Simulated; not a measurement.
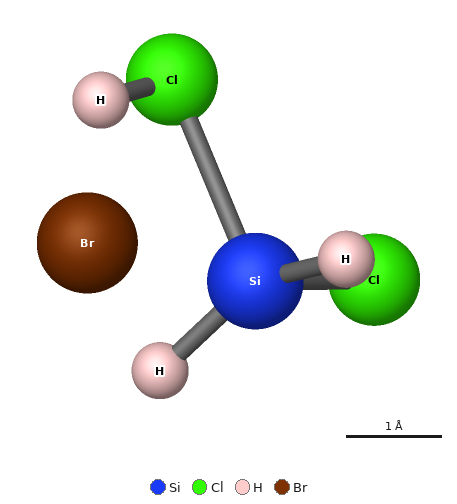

**Figure 1.** The starting structure (ball-and-stick view, seen at a tilt). Bond lengths as drawn: Cl–H 1.38 Å, Cl–Si 2.06 to 2.35 Å and H–Si 1.45 Å.

Geometry relaxation of SiH$_{3}$BrCl$_{2}$

The run: geometry relaxation of SiH$_{3}$BrCl$_{2}$. Method and program: RKS PBE0-D4/def2-SVP.

The input holds or restrains some coordinates.

### Output
```
Functional definition: PBE0
  name "PBE0"
  cite "Adamo & Barone, J. Chem. Phys. 110, 6158 (1999) doi:10.1063/1.478522"
  cite "Perdew, Burke & Ernzerhof, Phys. Rev. Lett. 77, 3865 (1996) doi:10.1103/PhysRevLett.77.3865"
  parent pbe
  parameter a = 0.25
  parameter kappa = 0.804
  parameter beta = 0.06672455060314922
  exchange = (1 - a)*pbe_x(kappa = kappa, mu = beta*pi^2/3) + a*exact_x
  correlation = pbe_c(beta = beta)
1014 factors; integrals over basis functions are off by at most 4.2e-4 eV
mean field evaluation 1: about -102979.8729 eV, gradient 1.5e1 eV
mean field evaluation 2: about -102979.7241 eV, gradient 1.8e1 eV
mean field evaluation 4: about -102980.6315 eV, gradient 3.3e-1 eV
mean field evaluation 8: about -102980.6378 eV, gradient 2.0e-2 eV
mean field -102980.63781166 eV, -3784.4686367951 hartree, gradient 1.7e-5 eV, S^2 0.000000; 0 other end points of the search recorded, 0 dependent functions left out
the calculation of the forces begins
reference -102980.63783378 eV, -3784.4686376079 hartree; 43, 43 occupied and 58, 58 virtual orbitals, 1014 factors
relax step   1: F+E_penalty+E_count = -102980.83119209 eV  Δ(F+E_penalty+E_count) = +0.000e0 eV  max|allowed force component| = 6.200e-1 eV/Å  Δτ_max = 0.0000 Å  (25 SCF iters, accepted)
  distance Si 0 - Br 6 held at 2.688777 Å   reaction = +2.0324e-1 eV/Å
  distance Cl 1 - H 5 held at 1.378919 Å   reaction = -5.1312e-1 eV/Å
  distance Si 0 - Cl 1 held at 2.351041 Å   reaction = +4.4731e-1 eV/Å
  distance H 5 - Br 6 held at 2.027495 Å   reaction = +4.5718e-1 eV/Å
these checks for a lower state are left out or cut short: starts, cluster_reference, orbital_swaps, neighbouring_geometries, increment
1014 factors; integrals over basis functions are off by at most 4.3e-4 eV
mean field evaluation 16: about -102980.6241 eV, gradient 5.7e0 eV
mean field -102980.68672715 eV, -3784.4704344061 hartree, gradient 1.2e-5 eV, S^2 0.000000; 0 other end points of the search recorded, 0 dependent functions left out
the calculation of the forces begins
reference -102980.68674959 eV, -3784.4704352311 hartree; 43, 43 occupied and 58, 58 virtual orbitals, 1014 factors
relax step   2: F+E_penalty+E_count = -102980.87854576 eV  Δ(F+E_penalty+E_count) = -4.735e-2 eV  max|allowed force component| = 2.133e-1 eV/Å  Δτ_max = 0.0836 Å  (28 SCF iters, accepted)
  distance Si 0 - Br 6 held at 2.688777 Å   reaction = -7.2722e-2 eV/Å
  distance Cl 1 - H 5 held at 1.378919 Å   reaction = -4.1948e-1 eV/Å
  distance Si 0 - Cl 1 held at 2.351041 Å   reaction = +2.0777e-1 eV/Å
  distance H 5 - Br 6 held at 2.027495 Å   reaction = +7.4806e-1 eV/Å
these checks for a lower state are left out or cut short: starts, cluster_reference, orbital_swaps, neighbouring_geometries, increment
1014 factors; integrals over basis functions are off by at most 4.4e-4 eV
mean field -102980.70757481 eV, -3784.4712005437 hartree, gradient 4.5e-6 eV, S^2 0.000000; 0 other end points of the search recorded, 0 dependent functions left out
the calculation of the forces begins
reference -102980.70759730 eV, -3784.4712013701 hartree; 43, 43 occupied and 58, 58 virtual orbitals, 1014 factors
relax step   3: F+E_penalty+E_count = -102980.89943808 eV  Δ(F+E_penalty+E_count) = -2.089e-2 eV  max|allowed force component| = 1.100e-1 eV/Å  Δτ_max = 0.0839 Å  (28 SCF iters, accepted)
  distance Si 0 - Br 6 held at 2.688777 Å   reaction = -1.7455e-3 eV/Å
  distance Cl 1 - H 5 held at 1.378919 Å   reaction = -4.8477e-1 eV/Å
  distance Si 0 - Cl 1 held at 2.351041 Å   reaction = +1.3796e-1 eV/Å
  distance H 5 - Br 6 held at 2.027495 Å   reaction = +6.2725e-1 eV/Å
these checks for a lower state are left out or cut short: starts, cluster_reference, orbital_swaps, neighbouring_geometries, increment
1014 factors; integrals over basis functions are off by at most 4.3e-4 eV
mean field evaluation 32: about -102980.7105 eV, gradient 5.5e-2 eV
mean field -102980.71046920 eV, -3784.4713069103 hartree, gradient 5.9e-6 eV, S^2 0.000000; 0 other end points of the search recorded, 0 dependent functions left out
the calculation of the forces begins
reference -102980.71049172 eV, -3784.4713077382 hartree; 43, 43 occupied and 58, 58 virtual orbitals, 1014 factors
relax step   4: F+E_penalty+E_count = -102980.90241652 eV  Δ(F+E_penalty+E_count) = -2.978e-3 eV  max|allowed force component| = 1.158e-1 eV/Å  Δτ_max = 0.0275 Å  (29 SCF iters, accepted)
  distance Si 0 - Br 6 held at 2.688777 Å   reaction = -1.2717e-2 eV/Å
  distance Cl 1 - H 5 held at 1.378919 Å   reaction = -4.5788e-1 eV/Å
  distance Si 0 - Cl 1 held at 2.351041 Å   reaction = +1.4570e-1 eV/Å
  distance H 5 - Br 6 held at 2.027495 Å   reaction = +6.3383e-1 eV/Å
these checks for a lower state are left out or cut short: starts, cluster_reference, orbital_swaps, neighbouring_geometries, increment
1014 factors; integrals over basis functions are off by at most 4.3e-4 eV
mean field -102980.71524047 eV, -3784.4714822514 hartree, gradient 8.3e-6 eV, S^2 0.000000; 0 other end points of the search recorded, 0 dependent functions left out
the calculation of the forces begins
reference -102980.71526302 eV, -3784.4714830801 hartree; 43, 43 occupied and 58, 58 virtual orbitals, 1014 factors
relax step   5: F+E_penalty+E_count = -102980.90800089 eV  Δ(F+E_penalty+E_count) = -5.584e-3 eV  max|allowed force component| = 1.047e-1 eV/Å  Δτ_max = 0.0737 Å  (29 SCF iters, accepted)
  distance Si 0 - Br 6 held at 2.688777 Å   reaction = +6.2805e-2 eV/Å
  distance Cl 1 - H 5 held at 1.378919 Å   reaction = -3.7400e-1 eV/Å
  distance Si 0 - Cl 1 held at 2.351041 Å   reaction = +1.2838e-1 eV/Å
  distance H 5 - Br 6 held at 2.027495 Å   reaction = +5.6538e-1 eV/Å
these checks for a lower state are left out or cut short: starts, cluster_reference, orbital_swaps, neighbouring_geometries, increment
1014 factors; integrals over basis functions are off by at most 4.3e-4 eV
mean field -102980.71674319 eV, -3784.4715374753 hartree, gradient 5.5e-6 eV, S^2 0.000000; 0 other end points of the search recorded, 0 dependent functions left out
the calculation of the forces begins
reference -102980.71676574 eV, -3784.4715383042 hartree; 43, 43 occupied and 58, 58 virtual orbitals, 1014 factors
relax step   6: F+E_penalty+E_count = -102980.90935561 eV  Δ(F+E_penalty+E_count) = -1.355e-3 eV  max|allowed force component| = 8.812e-3 eV/Å  Δτ_max = 0.0115 Å  (29 SCF iters, accepted)
  distance Si 0 - Br 6 held at 2.688777 Å   reaction = +1.0661e-1 eV/Å
  distance Cl 1 - H 5 held at 1.378919 Å   reaction = -3.8488e-1 eV/Å
  distance Si 0 - Cl 1 held at 2.351041 Å   reaction = +5.9345e-2 eV/Å
  distance H 5 - Br 6 held at 2.027495 Å   reaction = +5.7623e-1 eV/Å
1014 factors; integrals over basis functions are off by at most 4.3e-4 eV
mean field evaluation 64: about -102980.7167 eV, gradient 4.1e-4 eV
```

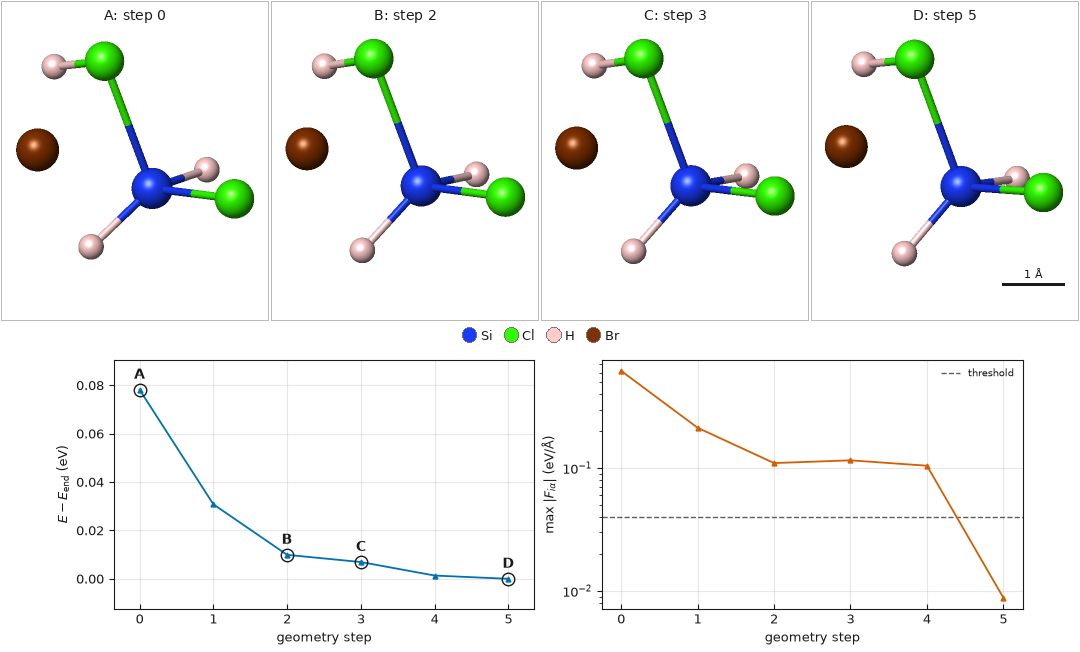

**Figure 2.** Frames of the restrained relaxation (ball-and-stick view, seen at a tilt) above the curves, on which the letters mark them (the first geometry is step 0 here and step 1 in the log).

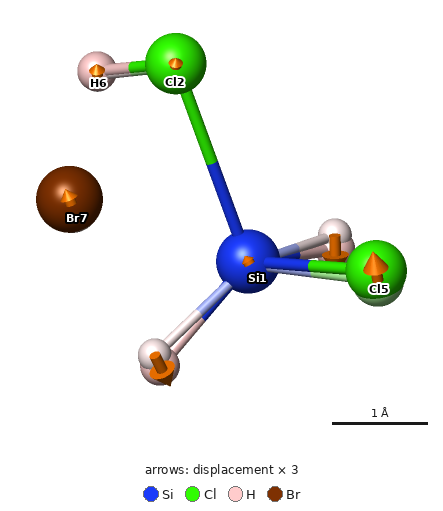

**Figure 3.** Start (faint) and end (solid) with the displacements as orange arrows, magnified 3 times (ball-and-stick view, seen at a tilt). The two geometries are laid on each other by the best rigid fit. The largest moves after the best rigid fit, 0.15 Å, are those of H3 and H4. Largest moves by element: H 0.15 Å, Cl 0.12 Å, Br 0.06 Å, Si 0.04 Å. Distances before and after: Si1–Cl5 2.056 → 2.096 Å, Si1–H3 1.448 → 1.474 Å. Among the angles that change: H3–Si1–H4 142.0° → 129.1°, Cl2–Si1–H3 105.2° → 112.4°, Cl2–Si1–Cl5 92.8° → 89.8°. The energy falls by 0.078 eV in 5 geometry steps. The largest force component goes from 0.62 to 0.0088 eV/Å. (Atoms are counted from 1 in the order of the input.)

```
mean field -102980.71674319 eV, -3784.4715374753 hartree, gradient 5.5e-6 eV, S^2 0.000000; 1 other end points of the search recorded, 0 dependent functions left out
the calculation of the forces begins
reference -102980.71676574 eV, -3784.4715383042 hartree; 43, 43 occupied and 58, 58 virtual orbitals, 1014 factors
Total energy: -102980.90937816 eV, -3784.4786166801 hartree
Atom 0 at    -0.518212     0.298897    -0.309145 Å, force     0.116633    -0.010365     0.058410 eV/Å
Atom 1 at     0.435425    -1.676402     0.537120 Å, force    -0.314643    -0.180362    -0.117284 eV/Å
Atom 2 at    -1.081936     1.151402     0.753640 Å, force     0.006132    -0.005012    -0.004663 eV/Å
Atom 3 at     0.061372     0.692191    -1.606629 Å, force    -0.000599    -0.002440     0.008812 eV/Å
Atom 4 at    -2.206513    -0.785532    -0.915936 Å, force    -0.006286    -0.003441    -0.002399 eV/Å
Atom 5 at     1.471886    -0.831941     0.874836 Å, force     0.395820     0.799063     0.036207 eV/Å
Atom 6 at     1.837978     1.151286     0.666214 Å, force    -0.197057    -0.597443     0.020917 eV/Å
Dipole moment:    -0.123138    -0.308151     0.000339 e Å
```

### Trajectory as extended XYZ (Å, eV, eV/Å), 6 frames, from step=1 to step=6
```
7
Properties=species:S:1:pos:R:3:forces:R:3 step=1 energy=-102980.83119
Si   -0.5403    0.3218   -0.3242    0.6669  -0.6142   0.4396
Cl    0.4382   -1.6376    0.5306   -0.3796  -0.3254  -0.1202
H    -1.0616    1.0212    0.8314   -0.1508   0.5032   0.2803
H     0.1144    0.5483   -1.5957    0.1915   0.3652  -0.4270
Cl   -2.2288   -0.6713   -0.9487   -0.6200  -0.3365  -0.2348
H     1.4690   -0.7845    0.8639    0.3340   0.8632  -0.0059
Br    1.8091    1.2020    0.6428   -0.0421  -0.4555   0.0679
7
Properties=species:S:1:pos:R:3:forces:R:3 step=2 energy=-102980.87855
Si   -0.5057    0.2752   -0.2985   -0.1092  -0.1500  -0.0251
Cl    0.4403   -1.7050    0.5449   -0.3860   0.0128  -0.1894
H    -1.0439    1.0738    0.8124   -0.0188   0.0595   0.0202
H     0.1187    0.6067   -1.5876    0.0116   0.0467  -0.0428
Cl   -2.2374   -0.7128   -0.9449    0.0242  -0.0396   0.0193
H     1.4005   -0.7560    0.8254    0.6629   0.8695   0.1521
Br    1.8275    1.2181    0.6484   -0.1847  -0.7988   0.0657
7
Properties=species:S:1:pos:R:3:forces:R:3 step=3 energy=-102980.89944
Si   -0.5214    0.2824   -0.3075    0.0369  -0.0709   0.0311
Cl    0.4526   -1.6798    0.5460   -0.4620  -0.1703  -0.1906
H    -1.0635    1.0974    0.7941   -0.0081   0.0209  -0.0296
H     0.0958    0.6316   -1.5992   -0.0249   0.0274   0.0048
Cl   -2.2485   -0.7221   -0.9485    0.1100  -0.0537   0.0637
H     1.4631   -0.7969    0.8637    0.4565   0.8927   0.0475
Br    1.8219    1.1873    0.6516   -0.1085  -0.6462   0.0731
7
Properties=species:S:1:pos:R:3:forces:R:3 step=4 energy=-102980.90242
Si   -0.5165    0.2847   -0.3056   -0.0107  -0.1303   0.0208
Cl    0.4510   -1.6817    0.5457   -0.4347  -0.1588  -0.1797
H    -1.0701    1.1121    0.7720   -0.0319   0.0808   0.0966
H     0.0769    0.6513   -1.5961    0.0657   0.0419  -0.1047
Cl   -2.2384   -0.7365   -0.9409    0.1158  -0.0503   0.0659
H     1.4670   -0.8068    0.8676    0.4495   0.8684   0.0488
Br    1.8300    1.1769    0.6575   -0.1538  -0.6517   0.0523
7
Properties=species:S:1:pos:R:3:forces:R:3 step=5 energy=-102980.90800
Si   -0.5209    0.3071   -0.3121    0.1010  -0.1930   0.0874
Cl    0.4301   -1.6698    0.5333   -0.2937  -0.1937  -0.1046
H    -1.0781    1.1522    0.7542   -0.0449   0.0519   0.0310
H     0.0642    0.6934   -1.6043    0.0033   0.0329  -0.0687
Cl   -2.2058   -0.7967   -0.9135    0.0487   0.0809   0.0079
H     1.4726   -0.8348    0.8758    0.3742   0.7852   0.0284
Br    1.8379    1.1485    0.6667   -0.1887  -0.5643   0.0185
7
Properties=species:S:1:pos:R:3:forces:R:3 step=6 energy=-102980.90936
Si   -0.5182    0.2989   -0.3091    0.1166  -0.0104   0.0584
Cl    0.4354   -1.6764    0.5371   -0.3146  -0.1804  -0.1173
H    -1.0819    1.1514    0.7536    0.0061  -0.0050  -0.0047
H     0.0614    0.6922   -1.6066   -0.0006  -0.0024   0.0088
Cl   -2.2065   -0.7855   -0.9159   -0.0063  -0.0034  -0.0024
H     1.4719   -0.8319    0.8748    0.3958   0.7991   0.0362
Br    1.8380    1.1513    0.6662   -0.1971  -0.5974   0.0209
```

This output came from the following input.

### The input
```yaml
crystal:
  periodic: [false, false, false]
  atoms:
    - {symbol: Si, position_ang: [-0.540300, 0.321800, -0.324200]}
    - {symbol: Cl, position_ang: [0.438200, -1.637600, 0.530600]}
    - {symbol: H, position_ang: [-1.061600, 1.021200, 0.831400]}
    - {symbol: H, position_ang: [0.114400, 0.548300, -1.595700]}
    - {symbol: Cl, position_ang: [-2.228800, -0.671300, -0.948700]}
    - {symbol: H, position_ang: [1.469000, -0.784500, 0.863900]}
    - {symbol: Br, position_ang: [1.809100, 1.202000, 0.642800]}
basis:
  gaussian: {orbitals: def2-SVP}
hamiltonian: {xc: pbe0, dispersion: d4}
relax: {f_tol: 0.04, max_steps: 150, escape_saddle: false, constraints: [{distance: [0, 6]}, {distance: [1, 5]}, {distance: [0, 1]}, {distance: [5, 6]}]}
```

Command:
```bash
dft run in.yaml --threads 4 --pin off --events-out ev --progress --plain --max-ram 9574MiB
```

### Key numbers

| quantity | value |
| --- | --- |
| outcome | converged under the restraints of the input |
| total energy | −102980.9094 eV |
| mean-field energy | −102980.7168 eV |
| dispersion energy | −0.1926 eV |
| SCF solution under orbital rotations | stable |
| largest force (length of the vector) at the end, held atoms and coordinates included | 0.892 eV/Å |
| dipole moment | 1.59 D |
| hardware | 4 threads of Arm Neoverse V2, 23 GiB of memory available, shared host |
| wall time | 11 s (CPU time 40 s) |
| peak memory | 0.24 GiB |
